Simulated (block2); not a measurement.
**SiH2Cl− (SMILES [SiH2-]Cl) at DMRG/STO-6G**

Aim: the vertical singlet–triplet gap of SiH2Cl− at DMRG/STO-6G, from 2 runs. The job is set up through a Python script.

The calculation is run with block2 0.5.4.

3 further runs of the same task are left out: 3 set aside as unsound or not needed.

## 1. The molecule

SiH2Cl− has 4 atoms, charge -1, and is taken as a singlet. As SMILES, `[SiH2-]Cl`. Geometry: relaxed at GFN2-xTB.

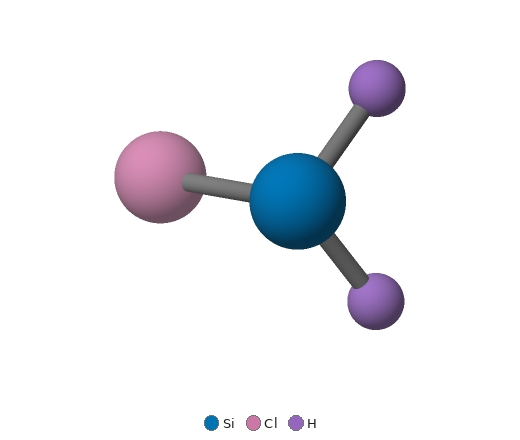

The structure, seen from a chosen angle (silicon blue, chlorine pink, hydrogen purple).

## 2. A single-point energy at DMRG/STO-6G

File dmrg.py:

```python
import numpy as np
from pyscf import cc, dft, gto, mcscf, mp, scf
from pyblock2._pyscf.ao2mo import integrals as itg
from pyblock2.driver.core import DMRGDriver, SymmetryTypes

geom = """
Si    -0.487890     0.431230     0.253920
Cl     1.672110    -0.122480     0.774530
H     -0.971070    -0.977580     0.165380
H     -0.213160     0.668840    -1.193830
"""
mol = gto.M(
    atom=geom,
    basis="sto-6g",
    charge=-1,
    verbose=4,
)
print("basis functions               : %d" % (mol.nao))
mf = scf.RHF(mol)
mf.conv_tol = 1e-10
mf.max_cycle = 200
mf.kernel()
if not mf.converged:
    mf = mf.newton().run(mf.mo_coeff, mf.mo_occ)
print(f"reference energy              : {mf.e_tot:.10f}")
ref = mf
pt = mp.MP2(ref, frozen=10).run()
mycc = cc.CCSD(ref, frozen=10)
mycc.max_cycle = 150
mycc.kernel()
print(f"MP2 total energy              : {pt.e_tot:.10f}")
if mycc.converged:
    print("E(CCSD)                       : %.10f" % (mycc.e_tot))
    print(f"CCSD(T) total energy          : {mycc.e_tot + mycc.ccsd_t():.10f}")
    print("T1                            : %.4f" % (mycc.get_t1_diagnostic()))
ks = dft.RKS(mol, xc="wb97x").set(conv_tol=1e-9, verbose=3).run()
if ks.converged:
    print("E(wB97X)                      : %.8f" % (ks.e_tot))
ks = dft.RKS(mol, xc="m06l").set(conv_tol=1e-9, verbose=3).run()
if ks.converged:
    print(f"E(M06-L)                      : {ks.e_tot:.8f}")
ks = dft.RKS(mol, xc="camb3lyp").set(conv_tol=1e-9, verbose=3).run()
if ks.converged:
    print(f"E(CAM-B3LYP)                  : {ks.e_tot:.8f}")
ks = dft.RKS(mol, xc="r2scan").set(conv_tol=1e-9, verbose=3).run()
if ks.converged:
    print("E(r2SCAN)                     : %.8f" % (ks.e_tot))
occ_no, mo = mcscf.addons.make_natural_orbitals(mp.MP2(mf, frozen=10).run())
mf.mo_coeff = mo
ncas, n_elec, spin, ecore, h1e, g2e, orb_sym = itg.get_rhf_integrals(mf, ncore=10, ncas=10, pg_symm=False, g2e_symm=1)
drv = DMRGDriver(scratch="./tmp", symm_type=SymmetryTypes.SU2, stack_mem=1500 << 20, n_threads=1)
idx = drv.orbital_reordering(h1e, g2e, method="fiedler")
print("orbital order:", idx.tolist())
h1e = h1e[np.ix_(idx, idx)]
g2e = g2e[np.ix_(idx, idx, idx, idx)]
orb_sym = np.array(orb_sym)[idx]
drv.initialize_system(n_sites=ncas, n_elec=n_elec, spin=spin, orb_sym=orb_sym)
mpo = drv.get_qc_mpo(h1e=h1e, g2e=g2e, ecore=ecore, iprint=1)
occs = np.array([1.7] * 7 + [0.3] * 3)[idx]
mps = drv.get_random_mps(tag="GS", bond_dim=50, nroots=1, occs=occs)
bond_dims = [50] * 3 + [100] * 4
noises = [0.0001] * 3 + [1e-05] * 4 + [0]
thrds = [1e-09] * 7
e = drv.dmrg(mpo, mps, n_sweeps=13, tol=1e-07, bond_dims=bond_dims, noises=noises, thrds=thrds, iprint=2)
ms, dws, es = drv.get_dmrg_results()
print("DW                            : %.3e" % (dws[-1]))
print("final energy                  : %.10f" % (e))
dm1 = drv.get_1pdm(mps)
print("occupation numbers            :", np.round(np.linalg.eigvalsh(dm1)[::-1], 5).tolist())
c_act = mf.mo_coeff[:, 10:20][:, idx]
dm_ao = c_act @ dm1 @ c_act.T + 2 * mf.mo_coeff[:, :10] @ mf.mo_coeff[:, :10].T
print("dipole moment (debye)         :", np.round(scf.hf.dip_moment(mol, dm_ao, verbose=0), 4).tolist())
print(f"max block entropy             : {max(drv.get_bipartite_entanglement(mps)):.4f}")
ci = mcscf.CASCI(mf, 10, (7, 7))
ci.fix_spin_(ss=0)
ci.fcisolver.conv_tol = 1e-10
ci.fcisolver.max_cycle = 200
ci.kernel()
print("exact diagonalisation         : %.10f" % (ci.e_tot))
```

The run is started by

```sh
$ python dmrg.py
```

What it wrote:

```text
[INPUT] verbose = 4
[INPUT] num. atoms = 4
[INPUT] num. electrons = 34
[INPUT] charge = -1
[INPUT] spin (= nelec alpha-beta = 2S) = 0
[INPUT] symmetry False subgroup None
[INPUT] Mole.unit = angstrom
[INPUT] Symbol           X                Y                Z      unit          X                Y                Z       unit  Magmom
[INPUT]  1 Si    -0.487890000000   0.431230000000   0.253920000000 AA   -0.921978478914   0.814906596696   0.479839257550 Bohr   0.0
[INPUT]  2 Cl     1.672110000000  -0.122480000000   0.774530000000 AA    3.159829950146  -0.231453655737   1.463649575259 Bohr   0.0
[INPUT]  3 H     -0.971070000000  -0.977580000000   0.165380000000 AA   -1.835056347781  -1.847358464852   0.312522906481 Bohr   0.0
[INPUT]  4 H     -0.213160000000   0.668840000000  -1.193830000000 AA   -0.402814020712   1.263924421154  -2.256011739290 Bohr   0.0

nuclear repulsion = 71.4973053981813
number of shells = 12
number of NR pGTOs = 120
number of NR cGTOs = 20
basis = sto-6g
ecp = {}
CPU time:         0.57
basis functions               : 20

******** <class 'pyscf.scf.hf.RHF'> ********
method = RHF
initial guess = minao
damping factor = 0
level_shift factor = 0
DIIS = <class 'pyscf.scf.diis.CDIIS'>
diis_start_cycle = 1
diis_space = 8
diis_damp = 0
SCF conv_tol = 1e-10
SCF conv_tol_grad = None
SCF max_cycles = 200
direct_scf = True
direct_scf_tol = 1e-13
chkfile to save SCF result = tmpjg0mdnmq
max_memory 1800 MB (current use 107 MB)
Set gradient conv threshold to 1e-05
Initial guess from minao.
init E= -746.26531692594
  HOMO = -0.13322073603249  LUMO = 0.1768279823584  gap/eV = 8.43686
cycle= 1 E= -746.925908520811  delta_E= -0.661  |g|= 0.118  |ddm|= 2.17
  HOMO = 0.0550622917419036  LUMO = 0.615015512851036  gap/eV = 15.23710
cycle= 2 E= -746.936138363927  delta_E= -0.0102  |g|= 0.0316  |ddm|= 0.346
  HOMO = 0.056396127059847  LUMO = 0.61402396872684  gap/eV = 15.17383
cycle= 3 E= -746.937133715602  delta_E= -0.000995  |g|= 0.00656  |ddm|= 0.138
  HOMO = 0.0567195149667314  LUMO = 0.614116186020261  gap/eV = 15.16754
cycle= 4 E= -746.937189209239  delta_E= -5.55e-05  |g|= 0.00152  |ddm|= 0.0339
  HOMO = 0.0563814922111208  LUMO = 0.61415053786755  gap/eV = 15.17767
cycle= 5 E= -746.937192556073  delta_E= -3.35e-06  |g|= 0.00026  |ddm|= 0.00825
  HOMO = 0.0564350950225195  LUMO = 0.614166354151365  gap/eV = 15.17664
cycle= 6 E= -746.937192649293  delta_E= -9.32e-08  |g|= 3.33e-05  |ddm|= 0.00141
  HOMO = 0.0564244211591247  LUMO = 0.614152648182699  gap/eV = 15.17656
cycle= 7 E= -746.937192650397  delta_E= -1.1e-09  |g|= 4.49e-06  |ddm|= 0.000148
  HOMO = 0.0564259900432482  LUMO = 0.614153809645006  gap/eV = 15.17655
cycle= 8 E= -746.937192650412  delta_E= -1.5e-11  |g|= 3.79e-07  |ddm|= 1.62e-05
  HOMO = 0.0564261061694611  LUMO = 0.614153778612064  gap/eV = 15.17654
Extra cycle  E= -746.937192650413  delta_E= -1.36e-12  |g|= 1.09e-07  |ddm|= 9.07e-07
converged SCF energy = -746.937192650413
reference energy              : -746.9371926504

******** <class 'pyscf.mp.mp2.RMP2'> ********
nocc = 7, nmo = 10
frozen orbitals 10
max_memory 1800 MB (current use 122 MB)
E(RMP2) = -746.970515214394  E_corr = -0.0333225639808697
E(SCS-RMP2) = -746.976704910683  E_corr = -0.039512260269546
E_corr(same-spin) = -0.000547865200958832
E_corr(oppo-spin) = -0.0327746987799109

******** <class 'pyscf.cc.ccsd.CCSD'> ********
CC2 = 0
CCSD nocc = 7, nmo = 10
frozen orbitals 10
max_cycle = 150
direct = 0
conv_tol = 1e-07
conv_tol_normt = 1e-05
diis_space = 6
diis_start_cycle = 0
diis_start_energy_diff = 1e+09
max_memory 1800 MB (current use 122 MB)
Init t2, MP2 energy = -746.9705152143  E_corr(MP2) -0.0333225638865233
Init E_corr(CCSD) = -0.0333225638865306
cycle = 1  E_corr(CCSD) = -0.0430580201422876  dE = -0.00973545626  norm(t1,t2) = 0.0381541
cycle = 2  E_corr(CCSD) = -0.0465134894321454  dE = -0.00345546929  norm(t1,t2) = 0.0148243
cycle = 3  E_corr(CCSD) = -0.0486155784565144  dE = -0.00210208902  norm(t1,t2) = 0.00625972
cycle = 4  E_corr(CCSD) = -0.0486294103024731  dE = -1.3831846e-05  norm(t1,t2) = 0.00104866
cycle = 5  E_corr(CCSD) = -0.0486190380205558  dE = 1.03722819e-05  norm(t1,t2) = 0.000249448
cycle = 6  E_corr(CCSD) = -0.048620415239477  dE = -1.37721892e-06  norm(t1,t2) = 7.62536e-05
cycle = 7  E_corr(CCSD) = -0.048619782316954  dE = 6.32922523e-07  norm(t1,t2) = 2.21263e-05
cycle = 8  E_corr(CCSD) = -0.0486198126009973  dE = -3.02840432e-08  norm(t1,t2) = 7.24156e-06
CCSD converged
E(CCSD) = -746.9858124630144  E_corr = -0.04861981260099725
MP2 total energy              : -746.9705152144
E(CCSD)                       : -746.9858124630
CCSD(T) correction = -0.000216720727991213
CCSD(T) total energy          : -746.9860291837
T1                            : 0.0061
radial grids:
    Treutler-Ahlrichs [JCP 102, 346 (1995); DOI:10.1063/1.469408] (M4) radial grids

becke partition: Becke, JCP 88, 2547 (1988); DOI:10.1063/1.454033
pruning grids: <function nwchem_prune at 0xe2ab810d8180>
grids dens level: 3
symmetrized grids: False
atomic radii adjust function: <function treutler_atomic_radii_adjust at 0xe2ab810d8680>
tot grids = 57680
converged SCF energy = -748.165058355112
E(wB97X)                      : -748.16505836
radial grids:
    Treutler-Ahlrichs [JCP 102, 346 (1995); DOI:10.1063/1.469408] (M4) radial grids

becke partition: Becke, JCP 88, 2547 (1988); DOI:10.1063/1.454033
pruning grids: <function nwchem_prune at 0xe2ab810d8180>
grids dens level: 3
symmetrized grids: False
atomic radii adjust function: <function treutler_atomic_radii_adjust at 0xe2ab810d8680>
tot grids = 57680
[... 11 lines left out ...]
converged SCF energy = -748.13970386444
[... 22 lines left out ...]
integral symmetrize error =  0.0
[... 31 lines left out ...]
 --> Site =    0-   1 .. Mmps =    3 Ndav =  19 E =   -746.8508261640 Error = 0.00e+00 FLOPS = 5.21e+08 Tdav = 0.00 T = 0.01
[... 1 line left out ...]
 --> Site =    2-   3 .. Mmps =   32 Ndav =  11 E =   -746.9639626152 Error = 0.00e+00 FLOPS = 1.82e+09 Tdav = 0.01 T = 0.02
[... 1 line left out ...]
 --> Site =    4-   5 .. Mmps =   50 Ndav =   8 E =   -746.9767444896 Error = 1.75e-08 FLOPS = 1.84e+09 Tdav = 0.01 T = 0.04
[... 1 line left out ...]
 --> Site =    6-   7 .. Mmps =   50 Ndav =   5 E =   -746.9809530452 Error = 5.17e-13 FLOPS = 1.10e+09 Tdav = 0.00 T = 0.02
[... 1 line left out ...]
 --> Site =    8-   9 .. Mmps =   22 Ndav =   5 E =   -746.9810351657 Error = 1.24e-20 FLOPS = 5.07e+08 Tdav = 0.00 T = 0.01
[... 10 lines left out ...]
 <-- Site =    7-   8 .. Mmps =    9 Ndav =   3 E =   -746.9810353659 Error = 0.00e+00 FLOPS = 9.45e+08 Tdav = 0.00 T = 0.01
[... 1 line left out ...]
 <-- Site =    5-   6 .. Mmps =   50 Ndav =   4 E =   -746.9810381453 Error = 2.50e-10 FLOPS = 2.19e+09 Tdav = 0.01 T = 0.06
[... 1 line left out ...]
 <-- Site =    3-   4 .. Mmps =   50 Ndav =   8 E =   -746.9821675097 Error = 5.94e-07 FLOPS = 2.72e+09 Tdav = 0.02 T = 0.05
[... 1 line left out ...]
 <-- Site =    1-   2 .. Mmps =   50 Ndav =   8 E =   -746.9860157392 Error = 3.04e-11 FLOPS = 1.14e+09 Tdav = 0.00 T = 0.02
[... 10 lines left out ...]
 --> Site =    0-   1 .. Mmps =    3 Ndav =   1 E =   -746.9860157392 Error = 0.00e+00 FLOPS = 2.72e+08 Tdav = 0.00 T = 0.00
[... 1 line left out ...]
 --> Site =    2-   3 .. Mmps =   35 Ndav =   6 E =   -746.9860786549 Error = 0.00e+00 FLOPS = 1.84e+09 Tdav = 0.00 T = 0.02
[... 1 line left out ...]
 --> Site =    4-   5 .. Mmps =   50 Ndav =   4 E =   -746.9860796044 Error = 2.79e-07 FLOPS = 3.00e+09 Tdav = 0.02 T = 0.09
[... 1 line left out ...]
 --> Site =    6-   7 .. Mmps =   50 Ndav =   1 E =   -746.9860792211 Error = 1.70e-10 FLOPS = 1.23e+09 Tdav = 0.00 T = 0.02
[... 1 line left out ...]
 --> Site =    8-   9 .. Mmps =   23 Ndav =   1 E =   -746.9860792210 Error = 2.47e-20 FLOPS = 2.89e+08 Tdav = 0.00 T = 0.01
[... 10 lines left out ...]
 <-- Site =    7-   8 .. Mmps =   10 Ndav =   1 E =   -746.9860792210 Error = 0.00e+00 FLOPS = 7.04e+08 Tdav = 0.00 T = 0.01
[... 1 line left out ...]
 <-- Site =    5-   6 .. Mmps =   97 Ndav =   2 E =   -746.9860792292 Error = 0.00e+00 FLOPS = 2.32e+09 Tdav = 0.00 T = 0.06
[... 1 line left out ...]
 <-- Site =    3-   4 .. Mmps =  100 Ndav =   4 E =   -746.9860808842 Error = 1.06e-09 FLOPS = 3.18e+09 Tdav = 0.02 T = 0.08
[... 1 line left out ...]
 <-- Site =    1-   2 .. Mmps =   91 Ndav =   1 E =   -746.9860808837 Error = 6.51e-20 FLOPS = 1.24e+09 Tdav = 0.00 T = 0.03
[... 10 lines left out ...]
 --> Site =    0-   1 .. Mmps =    3 Ndav =   1 E =   -746.9860808837 Error = 0.00e+00 FLOPS = 5.77e+08 Tdav = 0.00 T = 0.00
[... 1 line left out ...]
 --> Site =    2-   3 .. Mmps =   35 Ndav =   1 E =   -746.9860808837 Error = 0.00e+00 FLOPS = 2.12e+09 Tdav = 0.00 T = 0.03
 --> Site =    3-   4 .. Mmps =  100 Ndav =   2 E =   -746.9860808844 Error = 4.26e-11 FLOPS = 3.21e+09 Tdav = 0.01 T = 0.06
 --> Site =    4-   5 .. Mmps =  100 Ndav =   3 E =   -746.9860809013 Error = 1.65e-09 FLOPS = 3.32e+09 Tdav = 0.04 T = 0.18
 --> Site =    5-   6 .. Mmps =  100 Ndav =   1 E =   -746.9860808984 Error = 6.07e-11 FLOPS = 2.89e+09 Tdav = 0.00 T = 0.13
 --> Site =    6-   7 .. Mmps =  100 Ndav =   1 E =   -746.9860808984 Error = 1.29e-13 FLOPS = 1.87e+09 Tdav = 0.00 T = 0.04
 --> Site =    7-   8 .. Mmps =   90 Ndav =   1 E =   -746.9860808984 Error = 4.83e-20 FLOPS = 1.16e+09 Tdav = 0.00 T = 0.03
 --> Site =    8-   9 .. Mmps =   39 Ndav =   1 E =   -746.9860808984 Error = 3.78e-20 FLOPS = 5.34e+08 Tdav = 0.00 T = 0.01
[... 8 lines left out ...]
Sweep =    5 | Direction = backward | Bond dimension =  100 | Noise =  1.00e-05 | Dav threshold =  1.00e-09
 <-- Site =    8-   9 .. Mmps =    3 Ndav =   1 E =   -746.9860808984 Error = 0.00e+00 FLOPS = 5.29e+08 Tdav = 0.00 T = 0.00
 <-- Site =    7-   8 .. Mmps =   10 Ndav =   1 E =   -746.9860808984 Error = 0.00e+00 FLOPS = 1.13e+09 Tdav = 0.00 T = 0.02
 <-- Site =    6-   7 .. Mmps =   34 Ndav =   1 E =   -746.9860808984 Error = 0.00e+00 FLOPS = 1.90e+09 Tdav = 0.00 T = 0.03
 <-- Site =    5-   6 .. Mmps =  100 Ndav =   1 E =   -746.9860808984 Error = 4.38e-17 FLOPS = 2.90e+09 Tdav = 0.00 T = 0.12
 <-- Site =    4-   5 .. Mmps =  100 Ndav =   2 E =   -746.9860809013 Error = 2.35e-10 FLOPS = 3.25e+09 Tdav = 0.03 T = 0.18
 <-- Site =    3-   4 .. Mmps =  100 Ndav =   1 E =   -746.9860809008 Error = 1.05e-09 FLOPS = 3.10e+09 Tdav = 0.01 T = 0.07
 <-- Site =    2-   3 .. Mmps =  100 Ndav =   1 E =   -746.9860809003 Error = 8.36e-11 FLOPS = 2.15e+09 Tdav = 0.00 T = 0.04
 <-- Site =    1-   2 .. Mmps =   89 Ndav =   1 E =   -746.9860809003 Error = 7.36e-20 FLOPS = 7.93e+08 Tdav = 0.00 T = 0.03
 <-- Site =    0-   1 .. Mmps =   51 Ndav =   1 E =   -746.9860809003 Error = 1.87e-20 FLOPS = 5.67e+08 Tdav = 0.00 T = 0.01
Time elapsed =      2.197 | E =    -746.9860809013 | DE = 5.71e-11 | DW = 1.04632e-09
Time sweep =        0.503 | 115 MFLOP/SWP
 | Dmem = 1.39 MB (5%) | Imem = 61.7 KB (97%) | Hmem = 29.6 MB | Wmem = 38.0 KB | Pmem = 478 KB
 | Tread = 0.005 | Twrite = 0.007 | Tfpread = 0.005 | Tfpwrite = 0.006 | Tmporead = 0.000
 | data = 4.32 MB | cpsd = 3.39 MB | Tasync = 0.000
 | Trot = 0.024 | Tctr = 0.000 | Tint = 0.000 | Tmid = 0.000 | Tdctr = 0.001 | Tdiag = 0.004 | Tinfo = 0.008
 | Teff = 0.369 | Tprt = 0.022 | Teig = 0.041 | Tblk = 0.460 | Tmve = 0.041 | Tdm = 0.002 | Tsplt = 0.008 | Tsvd = 0.000 | Torth = 0.000

Sweep =    6 | Direction =  forward | Bond dimension =  100 | Noise =  1.00e-05 | Dav threshold =  1.00e-09
 --> Site =    0-   1 .. Mmps =    3 Ndav =   1 E =   -746.9860809003 Error = 0.00e+00 FLOPS = 5.11e+08 Tdav = 0.00 T = 0.00
 --> Site =    1-   2 .. Mmps =   10 Ndav =   1 E =   -746.9860809003 Error = 0.00e+00 FLOPS = 1.22e+09 Tdav = 0.00 T = 0.02
 --> Site =    2-   3 .. Mmps =   35 Ndav =   1 E =   -746.9860809003 Error = 0.00e+00 FLOPS = 2.09e+09 Tdav = 0.00 T = 0.03
 --> Site =    3-   4 .. Mmps =  100 Ndav =   2 E =   -746.9860809009 Error = 4.17e-11 FLOPS = 3.21e+09 Tdav = 0.01 T = 0.06
 --> Site =    4-   5 .. Mmps =  100 Ndav =   2 E =   -746.9860809013 Error = 1.63e-09 FLOPS = 3.29e+09 Tdav = 0.03 T = 0.19
 --> Site =    5-   6 .. Mmps =  100 Ndav =   1 E =   -746.9860808985 Error = 6.01e-11 FLOPS = 2.89e+09 Tdav = 0.00 T = 0.13
 --> Site =    6-   7 .. Mmps =  100 Ndav =   1 E =   -746.9860808984 Error = 1.26e-13 FLOPS = 1.87e+09 Tdav = 0.00 T = 0.04
 --> Site =    7-   8 .. Mmps =   92 Ndav =   1 E =   -746.9860808984 Error = 2.66e-20 FLOPS = 1.13e+09 Tdav = 0.00 T = 0.03
 --> Site =    8-   9 .. Mmps =   39 Ndav =   1 E =   -746.9860808984 Error = 2.37e-20 FLOPS = 5.41e+08 Tdav = 0.00 T = 0.01
Time elapsed =      2.721 | E =    -746.9860809013 | DE = -6.57e-11 | DW = 1.63295e-09
Time sweep =        0.524 | 130 MFLOP/SWP
 | Dmem = 1.39 MB (5%) | Imem = 61.7 KB (97%) | Hmem = 29.6 MB | Wmem = 38.0 KB | Pmem = 478 KB
 | Tread = 0.022 | Twrite = 0.007 | Tfpread = 0.009 | Tfpwrite = 0.006 | Tmporead = 0.000
 | data = 4.28 MB | cpsd = 3.43 MB | Tasync = 0.000
 | Trot = 0.026 | Tctr = 0.000 | Tint = 0.000 | Tmid = 0.000 | Tdctr = 0.006 | Tdiag = 0.004 | Tinfo = 0.016
 | Teff = 0.386 | Tprt = 0.017 | Teig = 0.045 | Tblk = 0.473 | Tmve = 0.050 | Tdm = 0.002 | Tsplt = 0.007 | Tsvd = 0.000 | Torth = 0.000

Sweep =    7 | Direction = backward | Bond dimension =  100 | Noise =  0.00e+00 | Dav threshold =  1.00e-08
 <-- Site =    8-   9 .. Mmps =    3 Ndav =   1 E =   -746.9860808984 Error = 0.00e+00 FLOPS = 5.50e+08 Tdav = 0.00 T = 0.00
 <-- Site =    7-   8 .. Mmps =   10 Ndav =   1 E =   -746.9860808984 Error = 0.00e+00 FLOPS = 1.16e+09 Tdav = 0.00 T = 0.02
 <-- Site =    6-   7 .. Mmps =   33 Ndav =   1 E =   -746.9860808984 Error = 1.60e-32 FLOPS = 1.88e+09 Tdav = 0.00 T = 0.03
 <-- Site =    5-   6 .. Mmps =   59 Ndav =   1 E =   -746.9860808984 Error = 1.70e-24 FLOPS = 2.82e+09 Tdav = 0.00 T = 0.12
 <-- Site =    4-   5 .. Mmps =  100 Ndav =   2 E =   -746.9860809012 Error = 1.35e-12 FLOPS = 3.21e+09 Tdav = 0.02 T = 0.12
 <-- Site =    3-   4 .. Mmps =  100 Ndav =   1 E =   -746.9860809012 Error = 7.43e-19 FLOPS = 2.74e+09 Tdav = 0.01 T = 0.06
 <-- Site =    2-   3 .. Mmps =   99 Ndav =   1 E =   -746.9860809012 Error = 3.42e-20 FLOPS = 2.21e+09 Tdav = 0.00 T = 0.04
 <-- Site =    1-   2 .. Mmps =   49 Ndav =   1 E =   -746.9860809012 Error = 1.22e-19 FLOPS = 1.24e+09 Tdav = 0.00 T = 0.03
 <-- Site =    0-   1 .. Mmps =   16 Ndav =   1 E =   -746.9860809012 Error = 8.73e-21 FLOPS = 2.55e+08 Tdav = 0.00 T = 0.01
Time elapsed =      3.144 | E =    -746.9860809012 | DE = 1.41e-10 | DW = 1.35339e-12
Time sweep =        0.423 | 102 MFLOP/SWP
 | Dmem = 1.44 MB (4%) | Imem = 61.7 KB (97%) | Hmem = 20.1 MB | Wmem = 33.9 KB | Pmem = 0 B
 | Tread = 0.005 | Twrite = 0.006 | Tfpread = 0.005 | Tfpwrite = 0.005 | Tmporead = 0.000
 | data = 3.60 MB | cpsd = 2.75 MB | Tasync = 0.000
 | Trot = 0.022 | Tctr = 0.000 | Tint = 0.000 | Tmid = 0.000 | Tdctr = 0.001 | Tdiag = 0.004 | Tinfo = 0.006
 | Teff = 0.327 | Tprt = 0.000 | Teig = 0.037 | Tblk = 0.386 | Tmve = 0.036 | Tdm = 0.000 | Tsplt = 0.007 | Tsvd = 0.000 | Torth = 0.000

DW                            : 1.353e-12
final energy                  : -746.9860809012
occupation numbers            : [1.99993, 1.99981, 1.9997, 1.99172, 1.98299, 1.9733, 1.96913, 0.03094, 0.02992, 0.02256]
dipole moment (debye)         : [-3.0387, -0.4342, -2.1966]
max block entropy             : 0.1639

******** <class 'pyscf.mcscf.casci.CASCI'> ********
CAS (7e+7e, 10o), ncore = 10, nvir = 0
natorb = False
canonicalization = True
sorting_mo_energy = False
max_memory 1800 MB (current use 275 MB)
******** <class 'pyscf.fci.addons.SpinPenaltyFCISolver'> ********
max. cycles = 200
conv_tol = 1e-10
davidson only = True
linear dependence = 1e-12
level shift = 0.001
max iter space = 12
max_memory 1800 MB
nroots = 1
pspace_size = 400
spin = None
Density matrix diagonal elements [1.99991717 1.99979881 1.99968801 1.991405   1.98269108 1.97316427
 1.96909755 0.03108612 0.03021923 0.02293277]
CASCI converged
CASCI E = -746.986080901377  E(CI) = -31.4205077102822  S^2 = 0.0000000
exact diagonalisation         : -746.9860809014
```

Wall time 15 s (1 thread of Arm Neoverse V1, shared host); peak memory 0.27 GiB.

(Part 1 of 2 ends here.)
